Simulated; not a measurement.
**Single-point calculation of Sn₄O₇ (charge +2)**

The run: single-point calculation of Sn₄O₇ (defect cell, 11 atoms in the cell, total charge +2). Method and program: DFT LDA, scalar-relativistic, plane waves, PAW, PAW set soft_1, no spin polarisation.

The structure derives from a Materials Project entry. Figures and captions count atoms from 1; the log counts them from 0 in places.

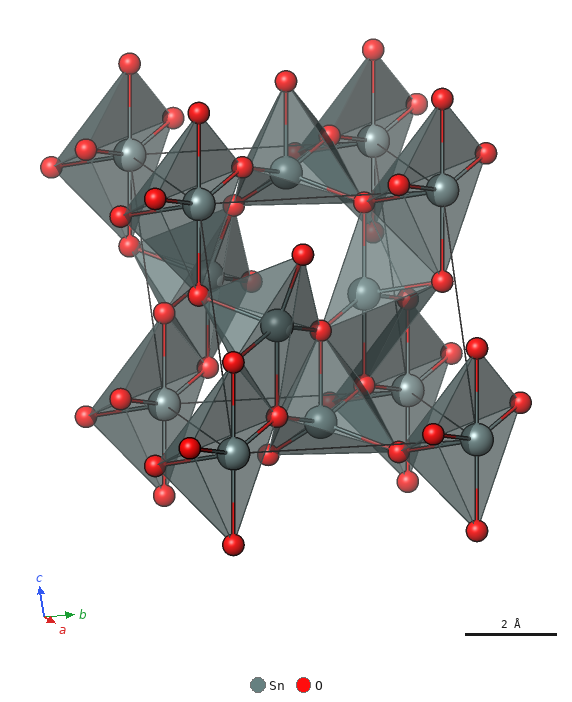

Figure 1. The structure (polyhedral view of the cell of the calculation, seen slightly off an axis; polyhedra are completed across the faces of the cell).

### Summary

```csv
quantity,value
outcome,converged
electrons treated,96
free energy,−27416.7405 eV
Fermi energy,6.715 eV
gap on the k-point mesh,0.67 eV
pressure,13.57 GPa
largest force (length of the vector),19.413 eV/Å
hardware,"4 threads of Arm Neoverse V1, 24 GiB of memory available, shared host"
wall time,35 s (CPU time 2.3 min)
peak memory,0.78 GiB
```

### Remarks

Warnings of the run: the PAW datasets were made with another functional.

### Input file
```yaml
crystal:
  lattice:
    - [3.9697699592, -3.9697699592, 0.0]
    - [3.9697699592, 3.9697699592, 0.0]
    - [-1.9848849796, 1.9848849796, 5.0882634188]
  atoms:
    - { symbol: Sn, position: [1.0, 0.25, 0.5] }
    - { symbol: Sn, position: [0.5, 0.75, 0.5] }
    - { symbol: Sn, position: [0.5, 0.5, 0.0] }
    - { symbol: Sn, position: [0.0, 0.0, 0.0] }
    - { symbol: O, position: [0.7970126936, 0.0, 0.5940253873] }
    - { symbol: O, position: [0.2467355955, 0.3328662534, 0.8277386841] }
    - { symbol: O, position: [0.7029873064, 0.75, 0.9059746127] }
    - { symbol: O, position: [0.7029873064, 0.5, 0.4059746127] }
    - { symbol: O, position: [0.2029873064, 0.0, 0.4059746127] }
    - { symbol: O, position: [0.7970126936, 0.25, 0.0940253873] }
    - { symbol: O, position: [0.2970126936, 0.75, 0.0940253873] }
total_charge: 2
basis:
  ecutwfc: 420
kpoints:
  mp_grid: { grid: [6, 4, 6] }
hamiltonian:
  xc: lda
  pseudopotentials: { kind: paw, paw: { folder: soft_1 } }
scf:
  occupations: { method: gaussian, width: 0.05 }
output:
  forces: true
  stress: true
  eigenvalues: true
  write_density: true
  write_potential: true
  elf: true
  volumetric_format: npy
```

Launch command:
```bash
dft run input.yaml --threads 4 --pin off --max-ram 8192MiB --backend cpu --events-out ev --progress --plain --runs-dir out
```

### What the program printed
```
Warning: [file] the record states the generating functional pbe (its physics header spells it `PBE`), which answers neither for hamiltonian.xc's functional nor for the lda family's — results may be inconsistent (PPs are generated against a specific XC)
Warning: [file] the record states the generating functional pbe (its physics header spells it `PBE`), which answers neither for hamiltonian.xc's functional nor for the lda family's — results may be inconsistent (PPs are generated against a specific XC)
Engine: dft, aarch64-unknown-linux-gnu
Pseudopotentials: kind: paw
Pseudopotential: Sn, paw, valence charge 14, recommended cutoff 420 eV (normal), [file]
Pseudopotential: O, paw, valence charge 6, recommended cutoff 420 eV (normal), [file]
Functional definition: SPW92
  exchange = slater_x
  correlation = pw_c
Crystal: 11 atoms, lattice volume = 160.373 Å³
Basis set: ecut = 420 eV, 3151 PW (Γ)
Bands: 59, of which v1, the nominal top of the filled ones, is band 48 counted from 1 (47 counted from 0)
Symmetry: 1 space group operations
Space group: P1 (ITA 1), of the structure as read, at distance tolerance 5.4e-5 Å
k-points: 76 of 144 (time reversal used)
Non-local potential: Sn, projectors of the file, l = 0: 2, l = 1: 2, l = 2: 2, l = 3: 1
Non-local potential: O, projectors of the file, l = 0: 2, l = 1: 2, l = 2: 1
PAW form: soft (Blöchl's): semilocal exchange-correlation on the pseudo side does not see the compensation charge
PAW frozen core: Sn, regenerated for the run's functional, and the local potential with it (the file was generated under x = pbe(κ = 0.804, μ = 0.2195149727645171), c = pbe(β = 0.06672455060314922))
PAW frozen core: O, regenerated for the run's functional, and the local potential with it (the file was generated under x = pbe(κ = 0.804, μ = 0.2195149727645171), c = pbe(β = 0.06672455060314922))
PAW one-centre angular grid: Sn, 590 points (default); XC on 64 Gauss nodes
PAW one-centre angular grid: O, 110 points (default); XC on 64 Gauss nodes
Initial density: superposition of atomic densities (chi_scale 0.1, normalization cell, long waves kept (reshape's long-wave potential 0.06 eV rms))
Initial wavefunctions: pseudopotential atomic-orbital guess
Functional: x = slater, c = lda
SCF iter   1: F=—  HF=-27423.472338 eV  |F-HF|=—  |Δ(HF+E_count)|=         —  Δρ=1.06e-1  dr2=1.69e1  ethr=3.10e-3  ⟨swp⟩=6.0  Hψ=20684  notcnv=0  defer=25
preconditioner: auto → Resta (q_TF=auto, 2.505 Å⁻¹)  ε∞=3.0  [insulator: Δε(μ)=1.399 eV  Ē_g=20.122 eV  σ=0.050 eV  W_gap=1.00  n_scr=42 (ndim 8)  ℏωp=28.7 eV  f_vac=0.052  D(μ)=0.00/eV (n_scr^D=0)  ε∞_Penn≈3.0]
SCF iter   2: F=—  HF=-27417.948991 eV  |F-HF|=—  |Δ(HF+E_count)|=    5.52e0  Δρ=4.23e-2  dr2=2.51e0  ethr=3.10e-3  ⟨swp⟩=3.0  Hψ=9525  notcnv=0  defer=482
SCF iter   3: F=—  HF=-27416.971440 eV  |F-HF|=—  |Δ(HF+E_count)|=   9.78e-1  Δρ=1.53e-2  dr2=5.74e-1  ethr=2.62e-3  ⟨swp⟩=3.2  Hψ=8027  notcnv=0  defer=482
SCF iter   4: F=—  HF=-27416.745437 eV  |F-HF|=—  |Δ(HF+E_count)|=   2.26e-1  Δρ=5.19e-3  dr2=4.70e-2  ethr=5.98e-4  ⟨swp⟩=3.0  Hψ=6639  notcnv=0  defer=481
SCF iter   5: F=—  HF=-27416.743835 eV  |F-HF|=—  |Δ(HF+E_count)|=   1.60e-3  Δρ=4.32e-3  dr2=2.74e-2  ethr=4.89e-5  ⟨swp⟩=2.0  Hψ=6645  notcnv=0  defer=482
SCF iter   6: F=—  HF=-27416.739899 eV  |F-HF|=—  |Δ(HF+E_count)|=   3.94e-3  Δρ=1.16e-3  dr2=2.06e-3  ethr=2.86e-5  ⟨swp⟩=2.0  Hψ=5794  notcnv=0  defer=482
SCF iter   7: F=—  HF=-27416.740562 eV  |F-HF|=—  |Δ(HF+E_count)|=   6.64e-4  Δρ=5.49e-4  dr2=4.42e-4  ethr=2.15e-6  ⟨swp⟩=2.0  Hψ=5626  notcnv=0  defer=482
SCF iter   8: F=—  HF=-27416.740510 eV  |F-HF|=—  |Δ(HF+E_count)|=   5.24e-5  Δρ=1.59e-4  dr2=3.10e-5  ethr=4.61e-7  ⟨swp⟩=2.0  Hψ=5583  notcnv=0  defer=482
SCF iter   9: F=—  HF=-27416.740523 eV  |F-HF|=—  |Δ(HF+E_count)|=   1.31e-5  Δρ=4.40e-5  dr2=3.10e-6  ethr=3.23e-8  ⟨swp⟩=2.0  Hψ=5898  notcnv=0  defer=482
SCF iter  10: F=—  HF=-27416.740525 eV  |F-HF|=—  |Δ(HF+E_count)|=   1.73e-6  Δρ=4.21e-5  dr2=2.53e-6  ethr=3.23e-9  ⟨swp⟩=2.0  Hψ=6125  notcnv=0  defer=482
SCF iter  11: F=-27416.740524 eV  HF=-27416.740524 eV  |F-HF|=3.05e-8  |Δ(HF+E_count)|=   3.64e-7  Δρ=6.33e-6  dr2=7.20e-8  ethr=1.04e-10  ⟨swp⟩=18.8  Hψ=40846  notcnv=0
SCF 1 converged in 11 iterations: F = -27416.740524 eV  dr2 = 7.20e-8
  greatest PAW one-centre occupation: 0.997 electrons in one spin orbital (limit 2), on the Sn atom at site 3 (counted from 0), in its partial waves of l = 2
```

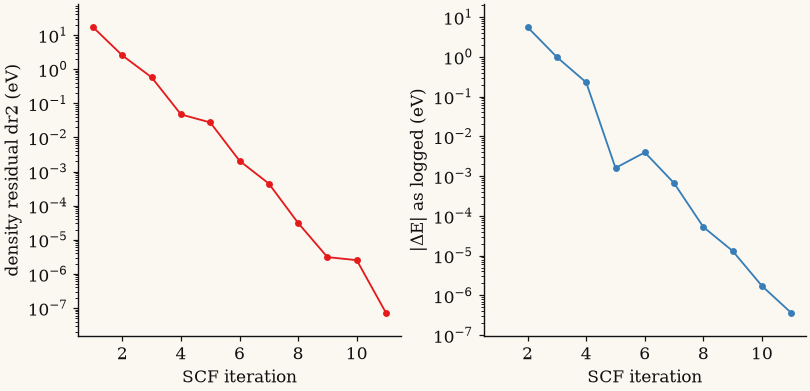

Figure 2. Convergence of the self-consistent field: density residual dr2 and size of the energy change against the SCF iteration. The residual falls at every step.

```
SCF converged after 11 iterations
Free energy (F): -27416.740524 eV
Harris-Foulkes:  -27416.740524 eV  (|F-HF|=3.05e-8)
Internal energy: -27416.740524 eV  (E = F + TS)
E sigma→0 (E₀):  -27416.740524 eV
Fermi energy:    6.715270 eV
--- Per-component energies (eV) ---
  E_band       = -513.044039
  E_kinetic    = 1841.743506
  E_local      = -7794.122659  (includes V_loc(G=0)·N_el)
  E_nonlocal   = 980.648505
  E_hartree    = 3511.602179
  E_xc         = -970.182004
  E_vxc        = -930.298546  (∫ρ·V_xc dr)
  E_paw        = -17979.506070  (= ΣΔE_a)
  E_vpaw       = -1634.223165  (= ΣTr[D̂ρ^β])
  E_aug_tail   = 0.007002  (compensation charges beyond the density's cutoff)
  E_ewald      = -7009.308997
  E_core_change = 2.378014  (= ΣΔE_core)
  E_smearing   = -0.000000  (= −TS)
  E_closure    = 0.000000  (closes the sum)
  E_deformation_potential = 30.679227  (in the stress; not in F)
  Σ components = -27416.740524   (vs F -27416.740524, Δ=0.00e0)
--- Forces (eV/Å), atoms counted from 1 ---
  atom   1  Sn    -3.73793439     0.04861035    -5.45861898
  atom   2  Sn     2.73259708    -0.07238028    -0.37343687
  atom   3  Sn    15.63430243     0.05034236    11.50798259
  atom   4  Sn    -1.03222536    -0.04129538    -0.12822632
  atom   5  O      1.32485549     0.00045004     1.17013874
  atom   6  O    -13.35413069    -0.02613385    -6.24250861
  atom   7  O     -2.08034746     0.01503597    -1.30636800
  atom   8  O     -0.26051696     0.28885464     0.07070924
  atom   9  O      0.02362803    -0.23694949     0.08974526
  atom  10  O      0.62775910    -0.81010990     0.38128754
  atom  11  O      0.12192219     0.78358735     0.28927437
  max |Σ_I F_I| component: 9.05e-5 eV/Å
--- Stress (GPa, compression-positive) ---
       23.158366       0.086108      14.180066
        0.086107       0.144942       0.067651
       14.180067       0.067652      17.395417
  P = ⅓ Tr σ = 13.5662 GPa (135.662 kbar)
--- Band table (eV; the first three rows and the last of 76) ---
  k-point 0: bands = ["-15.9554", "-13.8759", "-13.7872", "-13.6856", "-13.4531", "-13.3413", "-13.2167", "-13.1384", "-13.1038", "-13.0396", "-13.0071", "-12.9701", "-12.9459", "-12.9384", "-12.9062", "-12.8867", "-12.8485", "-12.8128", "-12.8002", "-12.7061", "-11.4944", "-9.8139", "-9.7282", "-9.4549", "-9.0536", "-8.8583", "-8.1329", "-1.5813", "-0.4834", "0.4214", "1.6780", "2.2835", "2.6210", "2.7354", "2.8070", "3.1182", "3.5343", "3.9995", "4.2232", "4.7109", "5.1018", "5.2255", "5.5585", "5.7115", "5.7714", "6.0950", "6.1884", "6.3337", "7.0495", "10.2351", "11.8675", "12.4597", "12.7841", "14.0651", "14.4929", "14.7572", "15.4406", "16.1142", "16.4581"]
  k-point 1: bands = ["-15.9598", "-13.8907", "-13.8016", "-13.6802", "-13.4500", "-13.3343", "-13.1863", "-13.1392", "-13.1002", "-13.0270", "-13.0122", "-12.9799", "-12.9556", "-12.9234", "-12.8986", "-12.8712", "-12.8552", "-12.8237", "-12.7787", "-12.7066", "-11.4468", "-9.8179", "-9.7494", "-9.5405", "-9.3910", "-8.7151", "-7.9246", "-1.5842", "-0.4837", "0.5763", "1.5233", "2.2343", "2.5938", "2.7999", "2.9784", "3.1017", "3.6911", "3.9103", "4.2862", "4.6989", "4.8157", "5.1323", "5.4752", "5.6006", "5.7263", "6.1195", "6.1856", "6.3662", "7.5782", "10.1830", "11.8044", "12.4792", "12.7646", "13.9487", "14.3592", "14.6246", "15.3184", "15.7485", "16.4418"]
  k-point 2: bands = ["-15.9683", "-13.9159", "-13.8371", "-13.6731", "-13.4040", "-13.3100", "-13.1829", "-13.1425", "-13.0806", "-13.0262", "-13.0023", "-12.9925", "-12.9500", "-12.9097", "-12.8966", "-12.8708", "-12.8559", "-12.8245", "-12.7490", "-12.7052", "-11.2456", "-10.2085", "-9.8107", "-9.7030", "-9.4386", "-8.6091", "-7.6574", "-1.5916", "-0.4844", "0.9656", "1.3029", "2.1496", "2.4820", "2.9057", "3.0946", "3.4184", "3.6154", "3.9343", "4.0963", "4.4003", "4.8044", "5.0167", "5.3928", "5.5907", "5.6791", "6.1050", "6.1908", "6.3686", "8.4098", "10.0276", "11.6746", "12.4454", "12.7569", "13.7752", "14.0287", "14.2072", "15.2469", "15.6298", "16.5253"]
  k-point 75: bands = ["-15.9556", "-13.8891", "-13.7849", "-13.6662", "-13.5112", "-13.4255", "-13.2060", "-13.1230", "-13.0974", "-13.0277", "-13.0206", "-12.9787", "-12.9479", "-12.9044", "-12.8919", "-12.8862", "-12.8563", "-12.8202", "-12.7901", "-12.6957", "-10.6682", "-10.2652", "-9.9366", "-9.6592", "-9.3376", "-8.8261", "-7.9857", "-1.1213", "-0.3655", "0.7227", "1.3370", "1.6915", "2.5180", "2.7263", "3.0900", "3.2522", "3.7158", "3.8772", "4.1408", "4.9565", "4.9923", "5.2717", "5.4464", "5.6801", "5.7577", "5.8116", "5.8746", "6.1200", "9.0081", "10.2426", "10.7761", "12.4292", "13.2709", "13.4545", "14.1933", "14.7065", "15.3883", "15.9136", "16.3151"]
```

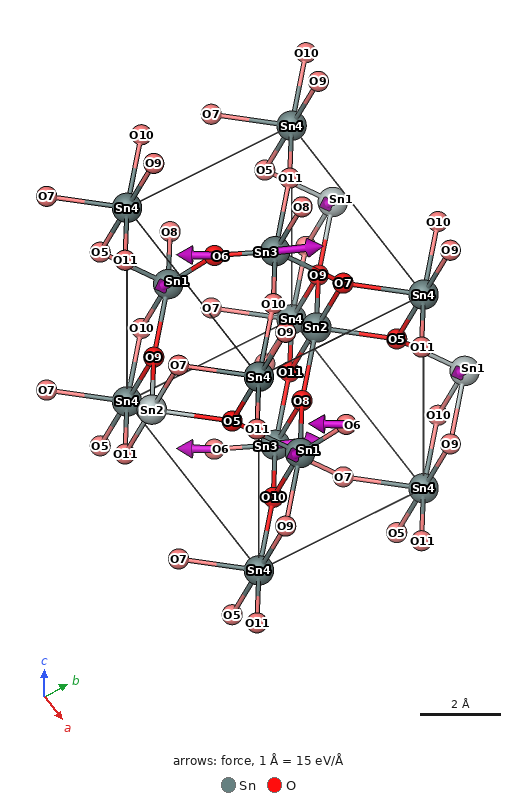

Figure 3. Forces on the atoms as pink arrows (ball-and-stick view of the cell of the calculation, seen at an oblique angle; neighbours outside the cell are drawn fainter; atoms are numbered from 1 in the order of the input); the smallest are left out. The largest act on Sn3 (19.41 eV/Å); O6 (14.74 eV/Å); Sn1 (6.62 eV/Å). The geometry is not a stationary point of this energy.

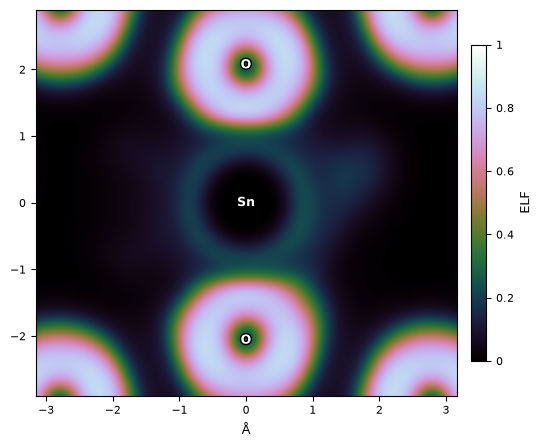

Figure 4. ELF on the (010) plane of the calculation cell. Atoms in the plane: Sn and O. The fields are those of the smooth PAW valence density.
